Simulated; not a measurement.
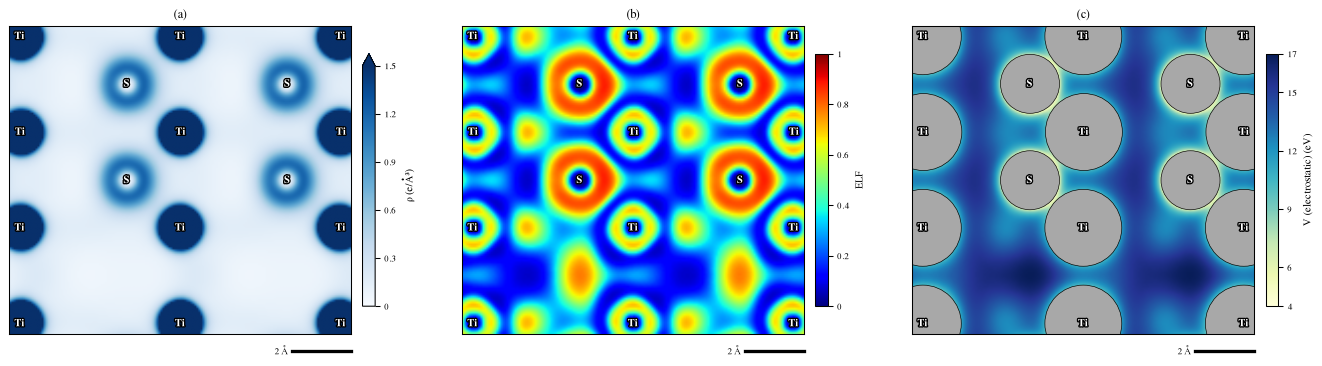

Figure. Ti₃S₂. (a) valence electron density; (b) ELF; (c) electrostatic potential (local pseudopotential plus Hartree) felt by an electron on the (100) plane of the conventional cell. Grey discs cover the atomic cores in the potential map.

Space group R32; a structure from a database of computed crystals, not necessarily the ambient phase; computed without spin polarisation.

These are results of DFT PBE, plane waves, PAW, not measurements.

Core electrons are frozen (PAW), and the valence fields are smoothed inside the atomic spheres.

Input

```
crystal:
  lattice:
    - [2.71311, 1.56642, 3.23762]
    - [-2.71311, 1.56642, 3.23762]
    - [0.0, -3.13283, 3.23762]
  atoms:
    - { symbol: Ti, position: [0.33565, 0.66434, 0.0] }
    - { symbol: Ti, position: [0.66434, 0.0, 0.33565] }
    - { symbol: Ti, position: [0.0, 0.33565, 0.66434] }
    - { symbol: S, position: [0.83216, 0.83216, 0.83216] }
    - { symbol: S, position: [0.16784, 0.16784, 0.16784] }
basis:
  ecutwfc: 420.0
kpoints:
  mp_grid:
    grid: [5, 5, 5]
scf:
  occupations:
    method: methfessel_paxton
output:
  write_density: true
  write_potential: true
  volumetric_format: npy
  elf: true
  dos:
    de: 0.1
```

Launched as:

```sh
python ti3s2.py
```

Below, planes, directions and counts refer to the conventional cell (a = 5.43 Å, b = 5.43 Å, c = 9.71 Å, α = 90.00°, β = 90.00°, γ = 120.00°).

Question: Describe what can be read from this map.

Answer:
- The plane passes through Ti and S nuclei.
- Ti–S (2.42 Å): ρ is about 0.43 e/Å³ halfway; the ELF peaks at about 0.85 in the valence shell of S, 0.8 Å from its nucleus, and is about 0.35 at the midpoint.
- Between the atoms the lowest density in this plane is 0.06 e/Å³.
- The ELF has a maximum of about 0.80 in the space between the atoms, 2.4 Å from six Ti atoms, on no atom or two-centre bond.
- The features right at Ti lie inside the PAW spheres, where the map follows smoothed inner orbitals and isn't to be read closely.
- Outside the cores the potential energy rises away from the atoms and is highest about 2.4 Å from the nearest atoms; its zero is arbitrary.

Cost: the run behind this (5 atoms in its input) took 2.1 s of wall time on one thread (processor not recorded). The program was a development build.
